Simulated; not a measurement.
# Single-point calculation of ZrO2

The run: single-point calculation of ZrO2 (12 atoms in the cell). Method and program: DFT LDA, scalar-relativistic, plane waves, PAW, PAW set soft_1, no spin polarisation.

The structure derives from a Materials Project entry. Figures and captions count atoms from 1; the log counts them from 0 in places.

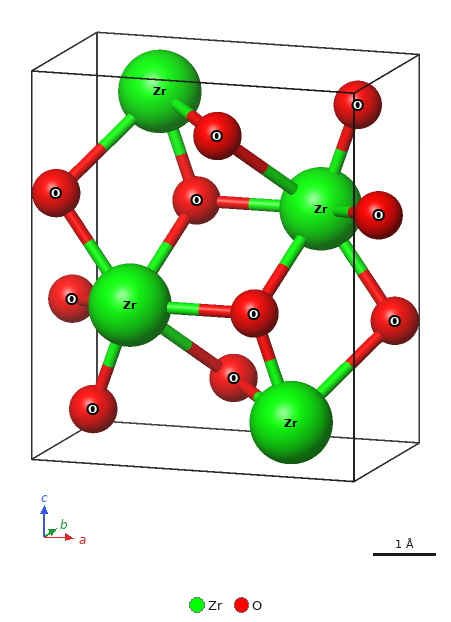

**Figure 1.** The input geometry (ball-and-stick view of the cell of the calculation, seen slightly off an axis).

Input:
```yaml
crystal:
  lattice:
    - [5.5179441257, 0.0, 0.0]
    - [0.0, 3.2832394784, 0.0]
    - [0.0, 0.0, 6.4235046201]
  atoms:
    - { symbol: Zr, position: [0.7543755766, 0.25, 0.1131268323] }
    - { symbol: Zr, position: [0.2456244234, 0.75, 0.8868731677] }
    - { symbol: Zr, position: [0.2543755766, 0.25, 0.3868731677] }
    - { symbol: Zr, position: [0.7456244234, 0.75, 0.6131268323] }
    - { symbol: O, position: [0.9743363865, 0.75, 0.3377933686] }
    - { symbol: O, position: [0.0256636135, 0.25, 0.6622066314] }
    - { symbol: O, position: [0.4743363865, 0.75, 0.1622066314] }
    - { symbol: O, position: [0.5256636135, 0.25, 0.8377933686] }
    - { symbol: O, position: [0.859469911, 0.75, 0.8872466385] }
    - { symbol: O, position: [0.140530089, 0.25, 0.1127533615] }
    - { symbol: O, position: [0.359469911, 0.75, 0.6127533615] }
    - { symbol: O, position: [0.640530089, 0.25, 0.3872466385] }
basis:
  ecutwfc: 520.0
kpoints:
  mp_grid: { grid: [4, 8, 4] }
hamiltonian:
  xc: lda
  pseudopotentials: { kind: paw, paw: { folder: soft_1 } }
scf:
  occupations: { method: gaussian, width: 0.05 }
output:
  forces: true
  stress: true
  eigenvalues: true
  write_density: true
  write_potential: true
  elf: true
  volumetric_format: npy
```

Run on 4 threads of Arm Neoverse V2, 24 GiB of memory available, shared host.

Launch command:
```bash
dft run input.yaml --threads 4 --pin off --max-ram 8192MiB --backend cpu --events-out ev --progress --plain --runs-dir out
```

Log:
```
Warning: [file] the record states the generating functional pbe (its physics header spells it `PBE`), which answers neither for hamiltonian.xc's functional nor for the lda family's — results may be inconsistent (PPs are generated against a specific XC)
Warning: [file] the record states the generating functional pbe (its physics header spells it `PBE`), which answers neither for hamiltonian.xc's functional nor for the lda family's — results may be inconsistent (PPs are generated against a specific XC)
Engine: dft, aarch64-unknown-linux-gnu
Pseudopotentials: kind: paw
Pseudopotential: Zr, paw, valence charge 12, recommended cutoff 420 eV (normal), [file]
Pseudopotential: O, paw, valence charge 6, recommended cutoff 420 eV (normal), [file]
Functional definition: SPW92
  exchange = slater_x
  correlation = pw_c
Crystal: 12 atoms, lattice volume = 116.373 Å³
Basis set: ecut = 520 eV, 3091 PW (Γ)
Bands: 60, of which v1, the nominal top of the filled ones, is band 48 counted from 1 (47 counted from 0)
Symmetry: 8 space group operations
Space group: Pnma (ITA 62), of the structure as read, at distance tolerance 4.9e-5 Å
k-points: 45 of 128
Non-local potential: Zr, projectors of the file, l = 0: 3, l = 1: 2, l = 2: 2, l = 3: 1
Non-local potential: O, projectors of the file, l = 0: 2, l = 1: 2, l = 2: 1
PAW form: soft (Blöchl's): semilocal exchange-correlation on the pseudo side does not see the compensation charge
PAW frozen core: Zr, regenerated for the run's functional, and the local potential with it (the file was generated under x = pbe(κ = 0.804, μ = 0.2195149727645171), c = pbe(β = 0.06672455060314922))
PAW frozen core: O, regenerated for the run's functional, and the local potential with it (the file was generated under x = pbe(κ = 0.804, μ = 0.2195149727645171), c = pbe(β = 0.06672455060314922))
PAW one-centre angular grid: Zr, 590 points (default); XC on 64 Gauss nodes
PAW one-centre angular grid: O, 110 points (default); XC on 64 Gauss nodes
Initial density: superposition of atomic densities (chi_scale 0.1, normalization cell, long waves kept (reshape's long-wave potential 0.00 eV rms))
Initial wavefunctions: pseudopotential atomic-orbital guess
Functional: x = slater, c = lda
SCF iter   1: F=—  HF=-20772.065639 eV  |F-HF|=—  |Δ(HF+E_count)|=         —  Δρ=6.27e-2  dr2=3.20e0  ethr=3.10e-3  ⟨swp⟩=6.0  Hψ=10221  notcnv=0  defer=7
preconditioner: auto → Resta (q_TF=auto, 2.642 Å⁻¹)  ε∞=4.5  [insulator: Δε(μ)=2.112 eV  Ē_g=17.217 eV  σ=0.050 eV  W_gap=1.00  n_scr=38 (ndim 8)  ℏωp=32.3 eV  f_vac=0.000  D(μ)=0.00/eV (n_scr^D=0)  ε∞_Penn≈4.5]
SCF iter   2: F=—  HF=-20771.711142 eV  |F-HF|=—  |Δ(HF+E_count)|=   3.54e-1  Δρ=3.23e-2  dr2=7.24e-1  ethr=3.10e-3  ⟨swp⟩=2.2  Hψ=4348  notcnv=0  defer=250
SCF iter   3: F=—  HF=-20771.656187 eV  |F-HF|=—  |Δ(HF+E_count)|=   5.50e-2  Δρ=1.52e-2  dr2=2.04e-1  ethr=7.54e-4  ⟨swp⟩=2.3  Hψ=4185  notcnv=0  defer=250
SCF iter   4: F=—  HF=-20771.621205 eV  |F-HF|=—  |Δ(HF+E_count)|=   3.50e-2  Δρ=2.72e-3  dr2=6.07e-3  ethr=2.13e-4  ⟨swp⟩=2.0  Hψ=4144  notcnv=0  defer=250
SCF iter   5: F=—  HF=-20771.621702 eV  |F-HF|=—  |Δ(HF+E_count)|=   4.97e-4  Δρ=1.60e-3  dr2=2.01e-3  ethr=6.33e-6  ⟨swp⟩=2.0  Hψ=4260  notcnv=0  defer=246
SCF iter   6: F=—  HF=-20771.621443 eV  |F-HF|=—  |Δ(HF+E_count)|=   2.59e-4  Δρ=2.33e-4  dr2=3.03e-5  ethr=2.10e-6  ⟨swp⟩=2.0  Hψ=3822  notcnv=0  defer=246
SCF iter   7: F=—  HF=-20771.621448 eV  |F-HF|=—  |Δ(HF+E_count)|=   5.24e-6  Δρ=3.17e-5  dr2=9.78e-7  ethr=3.16e-8  ⟨swp⟩=2.6  Hψ=4468  notcnv=0  defer=246
SCF iter   8: F=-20771.621448 eV  HF=-20771.621448 eV  |F-HF|=1.49e-10  |Δ(HF+E_count)|=   1.63e-8  Δρ=3.80e-6  dr2=1.07e-8  ethr=1.04e-10  ⟨swp⟩=16.0  Hψ=20163  notcnv=0
SCF 1 converged in 8 iterations: F = -20771.621448 eV  dr2 = 1.07e-8
  greatest PAW one-centre occupation: 0.994 electrons in one spin orbital (limit 2), on the Zr atom at site 3 (counted from 0), in its partial waves of l = 0
```

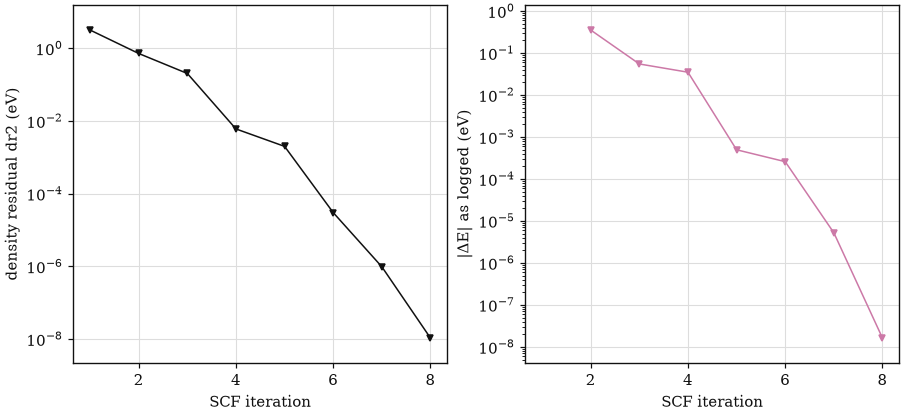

**Figure 2.** Convergence of the self-consistent field: density residual dr2 and size of the energy change against the SCF iteration. The residual falls at every step.

```
SCF converged after 8 iterations
Free energy (F): -20771.621448 eV
Harris-Foulkes:  -20771.621448 eV  (|F-HF|=1.49e-10)
Internal energy: -20771.621448 eV  (E = F + TS)
E sigma→0 (E₀):  -20771.621448 eV
Fermi energy:    15.109725 eV
--- Per-component energies (eV) ---
  E_band       = -68.411167
  E_kinetic    = 2635.315816
  E_local      = -3744.228866  (includes V_loc(G=0)·N_el)
  E_nonlocal   = 743.610109
  E_hartree    = 1256.987470
  E_xc         = -1191.317533
  E_vxc        = -1472.112611  (∫ρ·V_xc dr)
  E_paw        = -12649.763853  (= ΣΔE_a)
  E_vpaw       = -744.972062  (= ΣTr[D̂ρ^β])
  E_aug_tail   = 0.001710  (compensation charges beyond the density's cutoff)
  E_ewald      = -7824.483274
  E_core_change = 2.256972  (= ΣΔE_core)
  E_smearing   = -0.000000  (= −TS)
  E_closure    = 0.000000  (closes the sum)
  Σ components = -20771.621448   (vs F -20771.621448, Δ=0.00e0)
--- Forces (eV/Å), atoms counted from 1 ---
  atom   1  Zr     0.44801192     0.00000000    -3.09509758
  atom   2  Zr    -0.44801192     0.00000000     3.09509758
  atom   3  Zr     0.44801192     0.00000000     3.09509758
  atom   4  Zr    -0.44801192     0.00000000    -3.09509758
  atom   5  O      0.24702319     0.00000000     0.62243885
  atom   6  O     -0.24702319     0.00000000    -0.62243885
  atom   7  O      0.24702319     0.00000000    -0.62243885
  atom   8  O     -0.24702319     0.00000000     0.62243885
  atom   9  O      1.21097723     0.00000000     5.58874913
  atom  10  O     -1.21097723     0.00000000    -5.58874913
  atom  11  O      1.21097723     0.00000000    -5.58874913
  atom  12  O     -1.21097723     0.00000000     5.58874913
  max |Σ_I F_I| component: 8.88e-16 eV/Å
--- Stress (GPa, compression-positive) ---
        2.314838       0.000000       0.000000
        0.000000       5.646985       0.000000
        0.000000       0.000000      21.146213
  P = ⅓ Tr σ = 9.7027 GPa (97.027 kbar)
--- Band table (eV; the first three rows and the last of 45) ---
  k-point 0: bands = ["-33.6574", "-33.5795", "-33.5663", "-33.5614", "-12.8973", "-12.7038", "-12.2394", "-12.1310", "-11.9914", "-11.8260", "-11.6342", "-11.6308", "-11.4869", "-11.4816", "-11.4682", "-11.4644", "-4.5766", "-3.1615", "-2.2784", "-2.1178", "-2.0288", "-1.8582", "-1.7778", "-1.6936", "8.6439", "8.6617", "8.6682", "9.3465", "9.3788", "9.5911", "9.9873", "10.1292", "10.1419", "10.2795", "10.4838", "10.5751", "10.9253", "11.1204", "11.4429", "11.6205", "12.1451", "12.2872", "12.3073", "12.3210", "12.6130", "13.4394", "13.6442", "14.0867", "16.1328", "17.5696", "18.2505", "18.4825", "19.0429", "19.0846", "19.1967", "19.4527", "19.7213", "19.7970", "19.9013", "20.0082"]
  k-point 1: bands = ["-33.6485", "-33.5977", "-33.5597", "-33.5588", "-12.8089", "-12.6018", "-12.3048", "-12.1770", "-12.0795", "-11.8235", "-11.6520", "-11.6169", "-11.5202", "-11.4880", "-11.4755", "-11.4587", "-4.2932", "-2.9644", "-2.7898", "-2.1230", "-1.9906", "-1.8883", "-1.7233", "-1.6953", "8.4440", "8.7224", "8.8834", "8.9013", "9.4716", "9.5966", "9.7159", "10.1737", "10.2926", "10.5179", "10.5686", "10.7500", "10.8436", "11.2820", "11.3764", "11.6069", "11.9164", "12.0693", "12.4128", "12.7649", "12.9109", "13.3422", "13.4100", "13.9330", "16.3462", "17.8481", "17.9606", "18.5335", "18.8196", "19.0322", "19.0487", "19.1043", "19.4447", "19.8893", "20.1814", "20.4283"]
  k-point 2: bands = ["-33.6255", "-33.6255", "-33.5569", "-33.5569", "-12.5807", "-12.5807", "-12.3452", "-12.3452", "-12.0071", "-12.0071", "-11.5727", "-11.5727", "-11.5600", "-11.5600", "-11.4633", "-11.4633", "-3.5907", "-3.5907", "-2.5167", "-2.5167", "-1.9134", "-1.9134", "-1.7012", "-1.7012", "8.4576", "8.4576", "8.8860", "8.8860", "9.7524", "9.7524", "9.8580", "9.8580", "10.1206", "10.1206", "10.8088", "10.8088", "11.2514", "11.2514", "11.3933", "11.3933", "12.1322", "12.1322", "12.6228", "12.6228", "13.2425", "13.2425", "13.4733", "13.4733", "17.0351", "17.0351", "18.4473", "18.4473", "18.5792", "18.5792", "18.8706", "18.8706", "20.0619", "20.0619", "20.4333", "20.4333"]
  k-point 44: bands = ["-33.5501", "-33.5501", "-33.5501", "-33.5501", "-12.5217", "-12.5217", "-12.5217", "-12.5217", "-11.9437", "-11.9437", "-11.9437", "-11.9437", "-11.6476", "-11.6476", "-11.6476", "-11.6476", "-2.8096", "-2.8096", "-2.8096", "-2.8096", "-2.0017", "-2.0017", "-2.0017", "-2.0017", "8.2124", "8.2124", "8.2124", "8.2124", "9.0946", "9.0946", "9.0946", "9.0946", "10.3539", "10.3539", "10.3539", "10.3539", "11.7035", "11.7035", "11.7035", "11.7035", "12.8924", "12.8924", "12.8924", "12.8924", "13.3566", "13.3566", "13.3566", "13.3566", "19.3557", "19.3557", "19.3557", "19.3557", "19.9985", "19.9985", "19.9985", "19.9985", "20.6737", "20.6737", "20.6737", "20.6737"]
```

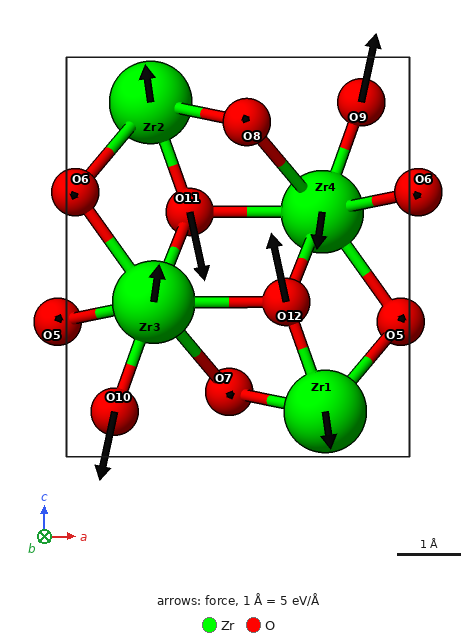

**Figure 3.** Forces on the atoms as black arrows (ball-and-stick view of the cell of the calculation, along the b axis; atoms are numbered from 1 in the order of the input). The largest act on O9, O10, O11, O12 (5.72 eV/Å); all 4 Zr atoms (3.13 eV/Å). The geometry is not a stationary point of this energy.

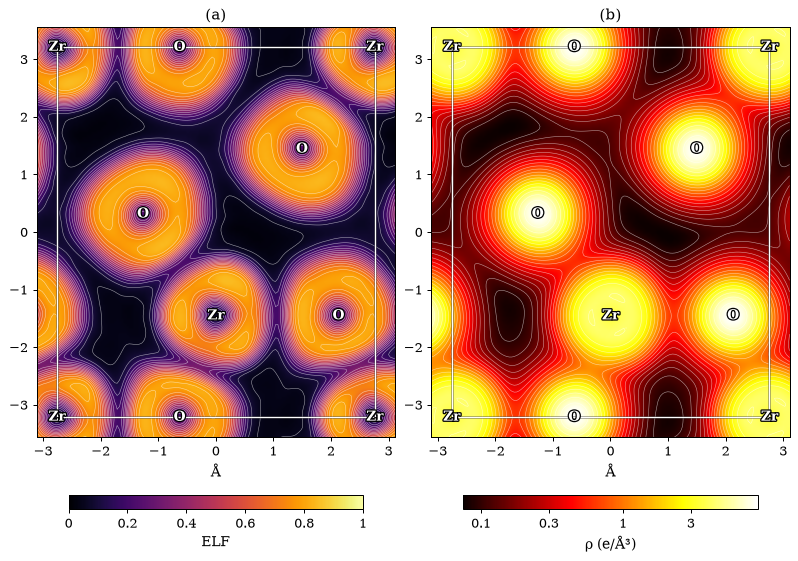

**Figure 4.** (a) electron localisation function; (b) valence charge density (pseudo) on the (010) plane of the conventional cell. Zr–O (1.87 Å): the density is about 1.2 e/Å³ at the midpoint; the ELF peaks at about 0.80 in the valence shell of O, 0.5 Å from its nucleus, and drops to about 0.35 between the two atoms. Zr–O (2.13 Å): ρ is about 0.63 e/Å³ halfway; the ELF peaks at about 0.85 in the valence shell of O, 0.6 Å from its nucleus, and drops to about 0.20 between the two atoms. Away from the nuclei the density in this plane falls to 0.07 e/Å³ at its lowest. The strong features right at Zr lie inside the PAW spheres (semicore, d or f shells) and say nothing about bonding. Core electrons are frozen (PAW), so the fields are smoothed inside the atomic spheres.

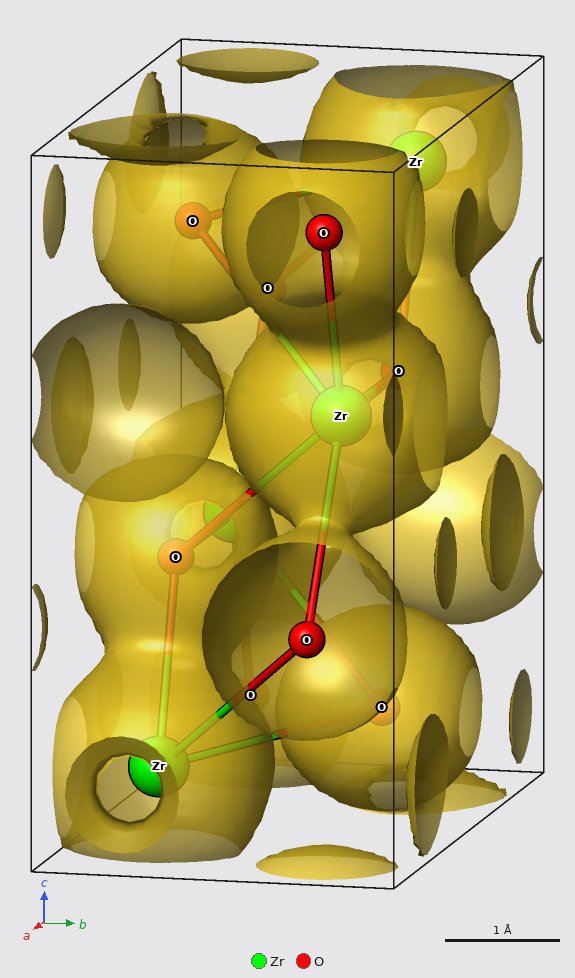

**Figure 5.** Isosurface of the valence charge density (pseudo) at 0.5 e/Å³ (yellow), seen slightly off an axis. Sticks mark near contacts. The outline is the cell set on symmetry axes. At this value the density is joined into chains; it holds about 80 % of the electrons treated as valence (semicore included). On the grid the lowest density along these lines, outside the cores, is 1.2 e/Å³ (Zr–O, 1.87 Å) and 0.62 e/Å³ (Zr–O, 2.13 Å).

Key numbers:

- outcome: converged
- space group (tolerance 0.01 Å): Pnma (62)
- electrons treated: 96
- free energy: −20771.6214 eV
- Fermi energy: 15.110 eV
- gap on the k-point mesh: 2.05 eV
- pressure: 9.70 GPa
- largest force (length of the vector): 5.718 eV/Å
- wall time: 9.8 s (CPU time 38 s)
- peak memory: 0.69 GiB

Remarks:

The program warns: the PAW datasets were made with another functional.
